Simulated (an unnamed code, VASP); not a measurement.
# Ba2CuP2O8 in two plane-wave programs, part 3 of 4

Aim: how closely do two programs agree when they are given the same cell, functional and k mesh?  The cell is taken from a series of runs on this material, whose earlier steps may have relaxed or scaled it; both programs get it as it stands.

VASP 6.6.1 and the unnamed code.

So far: Set-up; the unnamed code: electric field gradients, LDA, DFT+U; VASP: electric field gradients, LDA, DFT+U.

## 3. VASP: electric field gradients, LDA, DFT+U (continued)

Level of this step: LDA, DFT+U (Cu d 5 eV), spin-polarised from a ferromagnetic start; plane waves and PAW (Ba_sv, Cu, P, O) (VASP).

Numbers of over 12 decimals in the logs are rounded to 6 here.

From OUTCAR (step 3):

```text
ion  position               nearest neighbor table
   1  0.174  0.174  0.215-   7 2.64   8 2.74   9 2.78   9 2.78  11 2.88  12 2.88  10 2.93  13 2.93
                             6 3.01   5 3.44   5 3.44   4 3.45   4 3.53   2 4.48   2 4.65   2 4.65
   2  0.826  0.826  0.785-   8 2.64   7 2.74   6 2.78   6 2.78  10 2.88  13 2.88  12 2.93  11 2.93
                             9 3.01   4 3.44   4 3.44   5 3.45   5 3.53   1 4.48   1 4.65   1 4.65
   3  0.500  0.500  0.500-  10 1.94  11 1.94  12 1.94  13 1.94
   4  0.133  0.133  0.701-   8 1.51   6 1.54  10 1.56  13 1.56   2 3.44   2 3.44   1 3.45   1 3.53

  LATTYP: Found a base centered monoclinic cell.
 ALAT       =    12.2348194662
 B/A-ratio  =     0.4203886436
 C/A-ratio  =     0.5652681673
 COS(beta)  =    -0.2706296810

 Subroutine GETGRP returns: Found  4 space group operations
 (whereof  4 operations were pure point group operations)

The static configuration has the point symmetry C_2h.

 Found     10 irreducible k-points:

   k-points           NKPTS =     10   k-points in BZ     NKDIM =     10   number of bands    NBANDS=     65

   dimension x,y,z NGX =    50 NGY =   50 NGZ =   54
   dimension x,y,z NGXF=   100 NGYF=  100 NGZF=  108

   ENCUT  =  520.0 eV  38.22 Ry    6.18 a.u.  12.34 12.34 12.86*2*pi/ulx,y,z

   NELECT =      89.0000    total number of electrons

 k-points in reciprocal lattice and weights: Automatic mesh
   0.00000000  0.00000000  0.00000000       0.037
   0.33333333  0.00000000  0.00000000       0.148
   0.33333333  0.33333333  0.00000000       0.074
  -0.33333333  0.33333333  0.00000000       0.074
   0.00000000  0.00000000  0.33333333       0.074
   0.33333333  0.00000000  0.33333333       0.148
  -0.33333333  0.00000000  0.33333333       0.148
   0.33333333  0.33333333  0.33333333       0.074
  -0.33333333  0.33333333  0.33333333       0.148
  -0.33333333 -0.33333333  0.33333333       0.074

atom =   3  type =  2  l = 2

 onsite density matrix

spin component  1

  1.0252  0.0169  0.0000  0.0000  0.0000
  0.0169  0.9794  0.0000  0.0000  0.0000
  0.0000  0.0000  0.9641  0.0069  0.0005
  0.0000  0.0000  0.0069  0.9715  0.0032
  0.0000  0.0000  0.0005  0.0032  0.9789

spin component  2

  0.4389 -0.1931  0.0000  0.0000  0.0000
 -0.1931  0.9026  0.0000  0.0000  0.0000
  0.0000  0.0000  0.9606  0.0083  0.0005
  0.0000  0.0000  0.0083  0.9693  0.0034
  0.0000  0.0000  0.0005  0.0034  0.9778

 occupancies and eigenvectors

  o =  0.3691  v =  0.0000  0.0000  0.0000  0.0000  0.0000 -0.9403 -0.3403  0.0000  0.0000  0.0000      0.0000  0.0000  0.0000  0.0000  0.0000  0.0000  0.0000  0.0000  0.0000  0.0000
  o =  0.9555  v =  0.0000  0.0000  0.0000  0.0000  0.0000  0.0000  0.0000  0.8479 -0.5265  0.0621      0.0000  0.0000  0.0000  0.0000  0.0000  0.0000  0.0000  0.0000  0.0000  0.0000
  o =  0.9599  v =  0.0000  0.0000  0.8495 -0.5235  0.0654  0.0000  0.0000  0.0000  0.0000  0.0000      0.0000  0.0000  0.0000  0.0000  0.0000  0.0000  0.0000  0.0000  0.0000  0.0000
  o =  0.9725  v =  0.0000  0.0000  0.0000  0.0000  0.0000 -0.3403  0.9403  0.0000  0.0000  0.0000      0.0000  0.0000  0.0000  0.0000  0.0000  0.0000  0.0000  0.0000  0.0000  0.0000
  o =  0.9725  v =  0.0000  0.0000  0.0000  0.0000  0.0000  0.0000  0.0000  0.4806  0.7138 -0.5094      0.0000  0.0000  0.0000  0.0000  0.0000  0.0000  0.0000  0.0000  0.0000  0.0000
  o =  0.9738  v =  0.3129 -0.9498  0.0000  0.0000  0.0000  0.0000  0.0000  0.0000  0.0000  0.0000      0.0000  0.0000  0.0000  0.0000  0.0000  0.0000  0.0000  0.0000  0.0000  0.0000
  o =  0.9739  v =  0.0000  0.0000  0.4794  0.7141 -0.5101  0.0000  0.0000  0.0000  0.0000  0.0000      0.0000  0.0000  0.0000  0.0000  0.0000  0.0000  0.0000  0.0000  0.0000  0.0000
  o =  0.9797  v =  0.0000  0.0000  0.0000  0.0000  0.0000  0.0000  0.0000  0.2239  0.4617  0.8583      0.0000  0.0000  0.0000  0.0000  0.0000  0.0000  0.0000  0.0000  0.0000  0.0000
  o =  0.9808  v =  0.0000  0.0000  0.2203  0.4647  0.8576  0.0000  0.0000  0.0000  0.0000  0.0000      0.0000  0.0000  0.0000  0.0000  0.0000  0.0000  0.0000  0.0000  0.0000  0.0000
  o =  1.0308  v = -0.9498 -0.3129  0.0000  0.0000  0.0000  0.0000  0.0000  0.0000  0.0000  0.0000      0.0000  0.0000  0.0000  0.0000  0.0000  0.0000  0.0000  0.0000  0.0000  0.0000

 average (electrostatic) potential at core
       1 -35.2946       2 -35.2946       3 -69.9828       4 -88.7783       5 -88.7783
       6 -73.6303       7 -73.5778       8 -73.5778       9 -73.6303      10 -74.2075
      11 -74.2075      12 -74.2075      13 -74.2075

 E-fermi :   1.0931

 spin component 1
 k-point     1 :       0.0000    0.0000    0.0000
  band No.  band energies     occupation
    ...
     41       0.0672      1.00000
     42       0.0815      1.00000
     43       0.1597      1.00000
     44       0.3867      1.00000
     45       0.6995      1.00000
     46       4.9463      0.00000
     47       6.4142      0.00000
     48       7.4019      0.00000
     49       7.8533      0.00000
     50       7.8610      0.00000
    ...

 k-point     2 :       0.3333    0.0000    0.0000
  band No.  band energies     occupation
    ...
     41      -0.1031      1.00000
     42      -0.0212      1.00000
     43       0.0558      1.00000
     44       0.1302      1.00000
     45       0.5850      1.00000
     46       6.0917      0.00000
     47       6.8320      0.00000
     48       7.1722      0.00000
     49       7.3423      0.00000
     50       7.4678      0.00000
    ...

 k-point     3 :       0.3333    0.3333    0.0000
  band No.  band energies     occupation
    ...
     41       0.0249      1.00000
     42       0.1973      1.00000
     43       0.2342      1.00000
     44       0.4393      1.00000
     45       0.8640      1.00000
     46       5.6320      0.00000
     47       6.7765      0.00000
     48       7.1612      0.00000
     49       7.4920      0.00000
     50       7.5248      0.00000
    ...

 k-point     4 :      -0.3333    0.3333    0.0000
  band No.  band energies     occupation
    ...
     41      -0.0418      1.00000
     42       0.0072      1.00000
     43       0.1753      1.00000
     44       0.2160      1.00000
     45       0.5739      1.00000
     46       6.2545      0.00000
     47       6.9953      0.00000
     48       7.1061      0.00000
     49       7.3959      0.00000
     50       7.6234      0.00000
    ...

 k-point     5 :       0.0000    0.0000    0.3333
  band No.  band energies     occupation
    ...
     41       0.0503      1.00000
     42       0.1085      1.00000
     43       0.1267      1.00000
     44       0.5197      1.00000
     45       0.6679      1.00000
     46       5.4934      0.00000
     47       6.2578      0.00000
     48       7.1624      0.00000
     49       7.6789      0.00000
     50       7.9574      0.00000
    ...

 k-point     6 :       0.3333    0.0000    0.3333
  band No.  band energies     occupation
    ...
     41      -0.1020      1.00000
     42      -0.0601      1.00000
     43       0.0734      1.00000
     44       0.2568      1.00000
     45       0.4392      1.00000
     46       6.1217      0.00000
     47       6.8429      0.00000
     48       7.2410      0.00000
     49       7.4116      0.00000
     50       7.6870      0.00000
    ...

  Total       -5.1351066     -4.6236539     -3.6631107      0.0000000      0.0000000     -0.7442867
  in kB      -39.2742862    -35.3625972    -28.0161776      0.0000000      0.0000000     -5.6924486
  external PRESSURE =     -34.2176870 kB  Pullay stress =       0.0000000 kB

  energy-cutoff  :      520.00
  volume of cell :      209.48
      direct lattice vectors                 reciprocal lattice vectors
     6.117409733 -2.571689580  0.000000000     0.081733940 -0.194424710  0.022977053
     6.117409733  2.571689580  0.000000000     0.081733940  0.194424710  0.022977053
    -1.871662419  0.000000000  6.657874977     0.000000000  0.000000000  0.150198074

 POSITION                                       TOTAL-FORCE (eV/Angst)
 -----------------------------------------------------------------------------------
      1.72112      0.00000      1.43246         0.000145      0.000000      0.008462
      8.64203      0.00000      5.22541        -0.000145      0.000000     -0.008462
      5.18158      0.00000      3.32894         0.000000      0.000000      0.000000
      0.31119      0.00000      4.66976        -0.073517      0.000000     -0.041293
     10.05197      0.00000      1.98811         0.073517      0.000000      0.041293
      1.53792      0.00000      5.59619         0.049592      0.000000      0.020192
     11.33011      0.00000      1.17886         0.183117      0.000000     -0.150626
     -0.96695      0.00000      5.47901        -0.183117      0.000000      0.150626
      8.82523      0.00000      1.06168        -0.049592      0.000000     -0.020192
      6.54623      1.31856      3.74929        -0.173934     -0.338374     -0.136920
      3.81692      1.31856      2.90859         0.173934     -0.338374      0.136920
      3.81692     -1.31856      2.90859         0.173934      0.338374      0.136920
      6.54623     -1.31856      3.74929        -0.173934      0.338374     -0.136920
 -----------------------------------------------------------------------------------
    total drift:                               -0.000000      0.000000      0.000000

  FREE ENERGIE OF THE ION-ELECTRON SYSTEM (eV)
  ---------------------------------------------------
  free  energy   TOTEN  =       -98.1224625565 eV

  energy  without entropy=      -98.1224625565  energy(sigma->0) =      -98.12246256

 Electric field gradients after diagonalization (V/A^2)
 (convention: |V_zz| > |V_xx| > |V_yy|)
----------------------------------------------------------------------
 ion       V_xx      V_yy      V_zz     asymmetry (V_yy - V_xx)/ V_zz
----------------------------------------------------------------------
   1      37.659    20.830   -58.489       0.288
   2      37.659    20.830   -58.489       0.288
   3      51.427    47.485   -98.913       0.040
   4      18.472     1.884   -20.357       0.815
   5      18.472     1.884   -20.357       0.815
   6     -34.143   -33.868    68.011       0.004
   7     -37.710   -31.093    68.803       0.096
   8     -37.710   -31.093    68.803       0.096
   9     -34.143   -33.868    68.011       0.004
  10     -66.463   -17.308    83.770       0.587
  11     -66.463   -17.308    83.770       0.587
  12     -66.463   -17.308    83.770       0.587
  13     -66.463   -17.308    83.770       0.587
----------------------------------------------------------------------

 total charge
# of ion       s       p       d       tot
------------------------------------------
    1        1.995   5.624   0.240   7.859
    2        1.995   5.624   0.240   7.859
    3        0.353   0.370   9.148   9.870
    4        0.924   1.547   0.000   2.471
    5        0.924   1.547   0.000   2.471
    6        1.557   3.551   0.000   5.109
    7        1.559   3.576   0.000   5.136
    8        1.559   3.576   0.000   5.136
    9        1.557   3.551   0.000   5.109
   10        1.550   3.564   0.000   5.113
   11        1.550   3.564   0.000   5.113
   12        1.550   3.564   0.000   5.113
   13        1.550   3.564   0.000   5.113
--------------------------------------------------
tot         18.624  43.221   9.628  71.473

 magnetization (x)
# of ion       s       p       d       tot
------------------------------------------
    1       -0.000   0.000   0.000   0.000
    2       -0.000   0.000   0.000   0.000
    3       -0.002  -0.000   0.670   0.667
    4        0.000   0.002   0.000   0.002
    5        0.000   0.002   0.000   0.002
    6        0.000   0.016   0.000   0.016
    7       -0.000   0.001   0.000   0.001
    8       -0.000   0.001   0.000   0.001
    9        0.000   0.016   0.000   0.016
   10        0.005   0.057   0.000   0.063
   11        0.005   0.057   0.000   0.063
   12        0.005   0.057   0.000   0.063
   13        0.005   0.057   0.000   0.063
--------------------------------------------------
tot          0.020   0.267   0.670   0.957

[... 6 further parts left out ...]
```

The run ends at a pressure of -3.42 GPa, with forces up to 0.40 eV/Å.

## 4. Differences

Known differences besides the PAW data sets themselves: VASP starts from the moments at which the unnamed code ended; U acts on the PAW sphere in VASP and on atomic orbitals in the unnamed code, so only states and trends compare; the two LDA forms differ slightly; the data sets hold 97 valence electrons in the unnamed code (default PAW (the set named soft_2) files) and 89 in VASP; the cutoff is 420 eV in the unnamed code and 520 eV in VASP; the unnamed code makes its cores anew for this functional, VASP keeps those of its LDA data sets; the unnamed code adds the response of the frozen cores to the gradients, VASP leaves it out; site moments are counted in spheres of each program's own size. Total energies have different zeros and are not compared.

Both answers:

```csv
quantity,unnamed code,VASP,difference
gap on the k mesh (eV),1.240,1.565,-0.325
total moment (μB),1.00,1.00,0.00
moment on Cu3 (μB),0.62,0.67,-0.04
moment on O10 (μB),0.06,0.06,0.00
moment on O11 (μB),0.06,0.06,0.00
moment on O12 (μB),0.06,0.06,0.00
moment on O13 (μB),0.06,0.06,0.00
Vzz at Ba1 (V/Å²),-54.9,-58.5,+3.6
Vzz at Ba2 (V/Å²),-54.9,-58.5,+3.6
Vzz at Cu3 (V/Å²),-71.1,-98.9,+27.8
Vzz at P4 (V/Å²),-17.4,-20.4,+2.9
Vzz at P5 (V/Å²),-17.4,-20.4,+2.9
Vzz at O6 (V/Å²),68.6,68.0,+0.6
Vzz at O7 (V/Å²),71.0,68.8,+2.2
Vzz at O8 (V/Å²),71.0,68.8,+2.2
Vzz at O9 (V/Å²),68.6,68.0,+0.6
Vzz at O10 (V/Å²),85.7,83.8,+1.9
```

Forces on 10 of the 13 atoms, picked by the larger force of the two programs (eV/Å; atoms numbered as in POSCAR):

```csv
atom,"unnamed code x, y, z","VASP x, y, z"
P4,"-0.105, 0.000, -0.013","-0.074, 0.000, -0.041"
P5,"0.105, 0.000, 0.013","0.074, 0.000, 0.041"
O6,"0.110, 0.000, 0.036","0.050, 0.000, 0.020"
O7,"0.302, 0.000, -0.242","0.183, 0.000, -0.151"
O8,"-0.302, 0.000, 0.242","-0.183, 0.000, 0.151"
O9,"-0.110, 0.000, -0.036","-0.050, 0.000, -0.020"
O10,"0.042, -0.246, -0.130","-0.174, -0.338, -0.137"
O11,"-0.042, -0.246, 0.130","0.174, -0.338, 0.137"
O12,"-0.042, 0.246, 0.130","0.174, 0.338, 0.137"
O13,"0.042, 0.246, -0.130","-0.174, 0.338, -0.137"
```

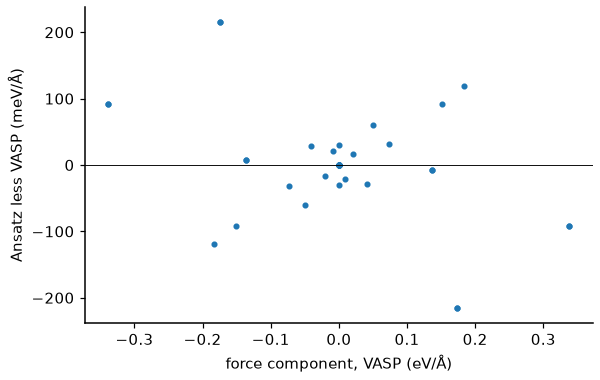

Difference of the force components against their size.

The forces differ by 85 meV/Å r.m.s., which is 59.7 % of the r.m.s. force of 0.14 eV/Å (both taken over all components).

## 5. Further runs

How far does this hang on the set-up? Further runs change one program's set-up at a time, as the table lists.

```
                                                                             run  difference in moment on Cu3 (μB)
                                                                        as above                            -0.042
VASP with the data sets Ba_sv_GW, Cu_sv_GW, P_GW and O_GW and a cutoff of 750 eV                            -0.083
          VASP with the data sets Ba_sv, Cu, P_h and O_h and a cutoff of 1230 eV                            -0.042
```

## 6. The unnamed code: electric field gradients, PBEsol, DFT+U

Field gradients test the density near the nuclei, where the PAW reconstruction matters most.

The cell is taken from a series of runs on this material, whose earlier steps may have relaxed or scaled it; both programs get it as it stands.

Input file input.yaml:

```yaml
crystal:
  lattice:
    - [6.1174097331, -2.57168958, 0.0]
    - [6.1174097331, 2.57168958, 0.0]
    - [-1.8716624189, 0.0, 6.6578749769]
  atoms:
    - { symbol: Ba, position: [0.17358797, 0.17358797, 0.21515299] }
    - { symbol: Ba, position: [0.82641203, 0.82641203, 0.78484701] }
    - { symbol: Cu, position: [0.5, 0.5, 0.5], spin: 1.0 }
    - { symbol: P, position: [0.13273214, 0.13273214, 0.701389] }
    - { symbol: P, position: [0.86726786, 0.86726786, 0.298611] }
    - { symbol: O, position: [0.2542845, 0.2542845, 0.84053763] }
    - { symbol: O, position: [0.95314137, 0.95314137, 0.1770632] }
    - { symbol: O, position: [0.04685863, 0.04685863, 0.8229368] }
    - { symbol: O, position: [0.7457155, 0.7457155, 0.15946237] }
    - { symbol: O, position: [0.36483697, 0.8775571, 0.56313542] }
    - { symbol: O, position: [0.1224429, 0.63516303, 0.43686458] }
    - { symbol: O, position: [0.63516303, 0.1224429, 0.43686458] }
    - { symbol: O, position: [0.8775571, 0.36483697, 0.56313542] }
magnetization:
  spin_polarized: true
kpoints:
  mp_grid: { grid: [3, 3, 3] }
scf:
  lower_state_search: "off"
  occupations: { method: fermi_dirac, width: 0.05 }
hamiltonian:
  xc: pbesol
  hubbard: [{ species: Cu, l: d, u_eff: 5 }]
output:
  efg:
    contact_densities: true
    quadrupole_moments_barn: { Ba: 0.236, Cu: -0.22, O: -0.02558 }
  forces: true
  eigenstates:
    nscf_kmesh: { grid: [3, 3, 3] }
    top_band: c81
    magnetocrystalline_anisotropy:
      directions: [[1, 0, 0], [0, 1, 0], [0, 0, 1], [1, 1, 0], [1, 0, 1], [0, 1, 1]]
```

Started as:

```sh
dft run input.yaml --threads 4 --pin off --max-ram 9216MiB --backend cpu --events-out ev --progress --plain --runs-dir out
```

What it wrote:

```text
[...]
Crystal: 13 atoms, lattice volume = 209.484 Å³
Basis set: ecut = 420 eV, 4103 PW (Γ), exchange–correlation on 90×90×96 points (8 copies of the dense FFT grid, shifted against one another)
Bands: 62, of which v1, the nominal top of the filled ones, is band 49 counted from 1 (48 counted from 0)
Symmetry: 4 space group operations
[...]
k-points: 10 of 27
[...]
k-point 0 ↑: bands = [... 45 lower, 4.3618, 4.4366, 4.6665, 5.0286, 9.4136, 10.8307, 11.7892, 12.2384, ... 9 higher]
  k-point 1 ↑: bands = [... 45 lower, 4.3864, 4.4134, 4.7929, 5.0089, 9.9616, 10.6863, 11.5574, 12.0286, ... 9 higher]
  k-point 2 ↑: bands = [... 45 lower, 4.2688, 4.3375, 4.4153, 4.8924, 10.5909, 11.2588, 11.5892, 11.7577, ... 9 higher]
  k-point 9 ↓: bands = [... 45 lower, 4.3130, 4.4112, 4.6712, 6.7087, 10.6494, 11.2468, 11.7100, 11.9897, ... 9 higher]
Occupation matrices written to <dir>
[key lines of the parts left out:]
SCF converged after 24 iterations
Magnetization: 1.0000 μB (49.0000 up, 48.0000 down)
Free energy (F): -24292.162844 eV
Fermi energy:    5.901257 eV
```

Elapsed: 74 s, on 4 threads of Arm Neoverse V1, shared host; peak memory 1 GiB.

[end of part 3 of 4]

[Lines on the potential files, build, host, timing and source positions are cut from VASP's logs without a mark.]

[Logs are printed without paths, hosts, clocks, repeated set-up lines and the standing remarks that a program may print on its own settings, such as how far it seeks lower states.]

[Hosts, paths, dates, database ids (printed as entryN), source tags and the programs' standing remarks are cut or masked in the printed files.]
